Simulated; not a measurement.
## Single-point calculation, with input and output: ScAl

ScAl (Cm, 8 atoms in the cell), computed with DFT PBEsol, scalar-relativistic, plane waves, PAW, no spin polarisation.

The structure derives from a Materials Project entry. It belongs to a series of runs on one base structure; here: mode 4 (42.9 1/cm) frozen in, largest displacement -0.060 A. Figures and captions count atoms from 1; the log counts them from 0 in places.

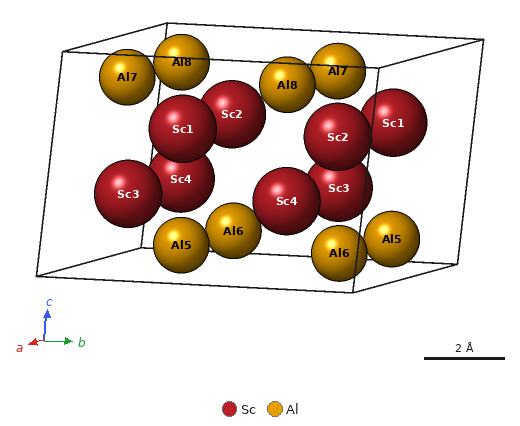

*The structure as given in the input (spheres-only view of the cell 2 times as large as that of the calculation, set on its symmetry axes, seen slightly off an axis; atoms are numbered from 1 in the order of the input). An atom can appear more than once, as a periodic image.*

The input:
```yaml
crystal:
  lattice:
    - [-3.29071463, 0.0, 4.3368114787]
    - [-3.29071463, 0.0, -4.3368114787]
    - [1.645357315, -5.5086346001, 0.0]
  atoms:
    - { symbol: Sc, position: [0.5387028906, 0.298556189, 0.674518159] }
    - { symbol: Sc, position: [0.048556189, 0.7887028906, 0.674518159] }
    - { symbol: Sc, position: [0.4568608559, 0.7068608559, 0.3234452807] }
    - { symbol: Sc, position: [0.9558800645, 0.2058800645, 0.3275184013] }
    - { symbol: Al, position: [0.409506669, 0.1600977378, 0.1392088138] }
    - { symbol: Al, position: [0.9100977378, 0.659506669, 0.1392088138] }
    - { symbol: Al, position: [0.5992176133, 0.8492176133, 0.8604248423] }
    - { symbol: Al, position: [0.0811779799, 0.3311779799, 0.8611575301] }
basis:
  ecutwfc: 420
kpoints:
  mp_grid: { grid: [10, 10, 10] }
hamiltonian:
  xc: pbesol
scf:
  occupations: { method: gaussian, width: 0.15 }
output:
  forces: true
  stress: true
  eigenvalues: true
```

Machine: 2 threads of Intel Xeon (Granite Rapids), 192 GiB of memory available, shared host.

Launched with:
```bash
dft run input.yaml --threads 2 --pin off --max-ram 5120MiB --backend cpu --events-out ev --progress --plain --runs-dir out
```

What the program printed:
```
Engine: dft, x86_64-unknown-linux-gnu
Pseudopotentials: kind: paw
Pseudopotential: Sc, paw, valence charge 11, recommended cutoff 420 eV (normal), Sc.paw
Pseudopotential: Al, paw, valence charge 3, recommended cutoff 420 eV (normal), Al.paw
Functional definition: PBEsol
  exchange = pbesol_x
  correlation = pbesol_c
Crystal: 8 atoms, lattice volume = 157.230 Å³
Basis set: ecut = 420 eV, 3057 PW (Γ), exchange–correlation on 80×80×80 points (8 copies of the dense FFT grid, shifted against one another)
Bands: 36, of which v1, the nominal top of the filled ones, is band 28 counted from 1 (27 counted from 0)
Symmetry: 2 space group operations
Space group: Cm (ITA 8), of the structure as read, at distance tolerance 5.4e-5 Å
k-points: 282 of 1000 (time reversal used)
Non-local potential: Sc, projectors of the file, l = 0: 3, l = 1: 2, l = 2: 3, l = 3: 1
Non-local potential: Al, projectors of the file, l = 0: 2, l = 1: 2, l = 2: 1
PAW form: soft (Blöchl's): semilocal exchange-correlation on the pseudo side does not see the compensation charge
PAW frozen core: Sc, regenerated for the run's functional, and the local potential with it (the file was generated under x = pbe(κ = 0.804, μ = 0.2195149727645171), c = pbe(β = 0.06672455060314922))
PAW frozen core: Al, regenerated for the run's functional, and the local potential with it (the file was generated under x = pbe(κ = 0.804, μ = 0.2195149727645171), c = pbe(β = 0.06672455060314922))
PAW one-centre angular grid: Sc, 590 points (default); XC on 64 Gauss nodes
PAW one-centre angular grid: Al, 110 points (default); XC on 64 Gauss nodes
Initial density: superposition of atomic densities (neutral atoms: chi_scale 0, normalization atom), corrected by the library's trained network
Initial wavefunctions: pseudopotential atomic-orbital guess
Functional: x = pbesol(κ = 0.804, μ = 0.12345679012345678), c = pbesol(β = 0.046)
SCF iter   1: F=—  HF=-10547.012217 eV  |F-HF|=—  |Δ(HF+E_count)|=         —  Δρ=3.18e-3  dr2=1.90e-2  ethr=1.77e-3  ⟨swp⟩=6.0  Hψ=44630  notcnv=0
preconditioner: auto → Kerker (q_TF=auto, 2.297 Å⁻¹)  [metal: Δε(μ)=0.002 eV  Ē_g=3.976 eV  σ=0.150 eV  W_gap=0.01  n_scr=26 (ndim 8)  ℏωp=14.5 eV  f_vac=0.000  D(μ)=9.96/eV (n_scr^D=96)]
SCF iter   2: F=—  HF=-10547.007992 eV  |F-HF|=—  |Δ(HF+E_count)|=   4.22e-3  Δρ=1.84e-3  dr2=7.68e-3  ethr=3.39e-5  ⟨swp⟩=1.5  Hψ=12598  notcnv=0
SCF iter   3: F=—  HF=-10547.005926 eV  |F-HF|=—  |Δ(HF+E_count)|=   2.07e-3  Δρ=2.17e-4  dr2=9.48e-5  ethr=1.37e-5  ⟨swp⟩=2.0  Hψ=13064  notcnv=0
SCF iter   4: F=—  HF=-10547.005837 eV  |F-HF|=—  |Δ(HF+E_count)|=   8.92e-5  Δρ=5.78e-5  dr2=5.82e-6  ethr=1.69e-7  ⟨swp⟩=2.0  Hψ=13037  notcnv=0
SCF iter   5: F=—  HF=-10547.005835 eV  |F-HF|=—  |Δ(HF+E_count)|=   1.54e-6  Δρ=1.25e-5  dr2=3.03e-7  ethr=1.04e-8  ⟨swp⟩=2.0  Hψ=13112  notcnv=0
SCF iter   6: F=-10547.005835 eV  HF=-10547.005835 eV  |F-HF|=3.18e-9  |Δ(HF+E_count)|=   7.00e-8  Δρ=2.26e-6  dr2=5.55e-9  ethr=1.79e-10  ⟨swp⟩=8.5  Hψ=36576  notcnv=0
SCF 1 converged in 6 iterations: F = -10547.005835 eV  dr2 = 5.55e-9
  greatest PAW one-centre occupation: 0.998 electrons in one spin orbital (limit 2), on the Sc atom at site 3 (counted from 0), in its partial waves of l = 0
```

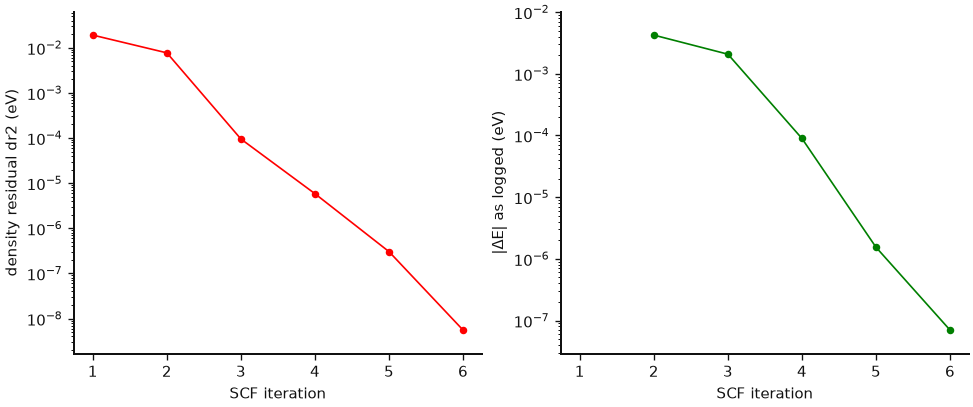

*Convergence of the self-consistent field: density residual dr2 and size of the energy change against the SCF iteration.*

The residual falls at every step.

```
SCF converged after 6 iterations
Free energy (F): -10547.005835 eV
Harris-Foulkes:  -10547.005835 eV  (|F-HF|=3.18e-9)
Internal energy: -10546.893608 eV  (E = F + TS)
E sigma→0 (E₀):  -10546.949722 eV
Entropy (-TS):   -0.112227 eV (-14.028 meV/atom)
Fermi energy:    8.858497 eV
--- Per-component energies (eV) ---
  E_band       = -627.493845
  E_kinetic    = 1136.428050
  E_local      = -3778.449098  (includes V_loc(G=0)·N_el)
  E_nonlocal   = 378.534090
  E_hartree    = 1373.429362
  E_xc         = -571.762050
  E_vxc        = -631.819035  (∫ρ·V_xc dr)
  E_paw        = -5547.954777  (= ΣΔE_a)
  E_vpaw       = -479.046233  (= ΣTr[D̂ρ^β])
  E_aug_tail   = 0.000033  (compensation charges beyond the density's cutoff)
  E_ewald      = -3537.711873
  E_core_change = 0.592656  (= ΣΔE_core)
  E_smearing   = -0.112227  (= −TS)
  E_closure    = -0.000000  (closes the sum)
  Σ components = -10547.005835   (vs F -10547.005835, Δ=0.00e0)
--- Forces (eV/Å), atoms counted from 1 ---
  atom   1  Sc    -0.00127379    -0.01471547     0.01303428
  atom   2  Sc    -0.00127379    -0.01471547    -0.01303428
  atom   3  Sc     0.00341683     0.00891600     0.00000000
  atom   4  Sc    -0.00081953     0.01580126     0.00000000
  atom   5  Al    -0.00054072     0.00812024     0.00047206
  atom   6  Al    -0.00054072     0.00812024    -0.00047206
  atom   7  Al     0.01483890    -0.00621990     0.00000000
  atom   8  Al    -0.01380822    -0.00530672     0.00000000
  max |Σ_I F_I| component: 1.01e-6 eV/Å
--- Stress (GPa, compression-positive) ---
        0.039360       0.006063       0.000000
        0.006063       0.011055       0.000000
        0.000000       0.000000      -0.023211
  P = ⅓ Tr σ = 0.0091 GPa (0.091 kbar)
--- Band table (eV; the first three rows and the last of 282) ---
  k-point 0: bands = ["-40.1779", "-40.1451", "-40.1436", "-40.1409", "-19.0046", "-19.0043", "-18.9945", "-18.9847", "-18.9095", "-18.9077", "-18.8808", "-18.8697", "-18.8694", "-18.8617", "-18.7816", "-18.7238", "0.5698", "4.5541", "4.5571", "4.7005", "6.3915", "6.7136", "6.7239", "7.3861", "7.3908", "7.4568", "7.8036", "8.8566", "8.8577", "9.5545", "9.8778", "10.4764", "10.8291", "10.9208", "11.1422", "11.1534"]
  k-point 1: bands = ["-40.1779", "-40.1451", "-40.1436", "-40.1409", "-19.0045", "-19.0042", "-18.9942", "-18.9835", "-18.9095", "-18.9077", "-18.8821", "-18.8697", "-18.8695", "-18.8621", "-18.7817", "-18.7236", "0.6109", "4.5290", "4.5556", "4.5597", "6.4747", "6.6869", "6.7016", "7.4085", "7.4255", "7.4469", "7.8857", "8.8610", "8.8622", "9.4846", "9.8761", "10.5481", "10.8272", "10.9534", "11.1293", "11.1545"]
  k-point 2: bands = ["-40.1777", "-40.1453", "-40.1436", "-40.1409", "-19.0044", "-19.0041", "-18.9932", "-18.9804", "-18.9095", "-18.9077", "-18.8857", "-18.8697", "-18.8697", "-18.8632", "-18.7820", "-18.7233", "0.7277", "4.1358", "4.5581", "4.5612", "6.6172", "6.6480", "6.7222", "7.3721", "7.4776", "7.4804", "8.0672", "8.8685", "8.8699", "9.2942", "9.8750", "10.7345", "10.8243", "10.9551", "11.0971", "11.1566"]
  k-point 281: bands = ["-40.1623", "-40.1598", "-40.1440", "-40.1413", "-19.0196", "-19.0188", "-18.9976", "-18.9960", "-18.9069", "-18.9027", "-18.8757", "-18.8675", "-18.8559", "-18.8551", "-18.7535", "-18.7505", "2.8890", "2.8997", "3.1770", "4.9892", "5.3949", "5.3955", "6.8705", "6.9938", "7.7178", "8.6192", "8.8350", "8.9752", "9.2464", "9.2531", "10.1617", "10.4057", "10.4191", "10.4794", "10.7378", "10.7422"]
```

Summary:

```json
{"quantity": "outcome", "value": "converged"}
{"quantity": "space group (tolerance 0.01 Å)", "value": "Cm (8)"}
{"quantity": "electrons treated", "value": "56"}
{"quantity": "free energy", "value": "−10547.0058 eV"}
{"quantity": "Fermi energy", "value": "8.858 eV"}
{"quantity": "gap on the k-point mesh", "value": "none (metallic)"}
{"quantity": "pressure", "value": "0.01 GPa"}
{"quantity": "largest force (length of the vector)", "value": "0.020 eV/Å"}
{"quantity": "wall time", "value": "31 s (CPU time 62 s)"}
{"quantity": "peak memory", "value": "1.3 GiB"}
```
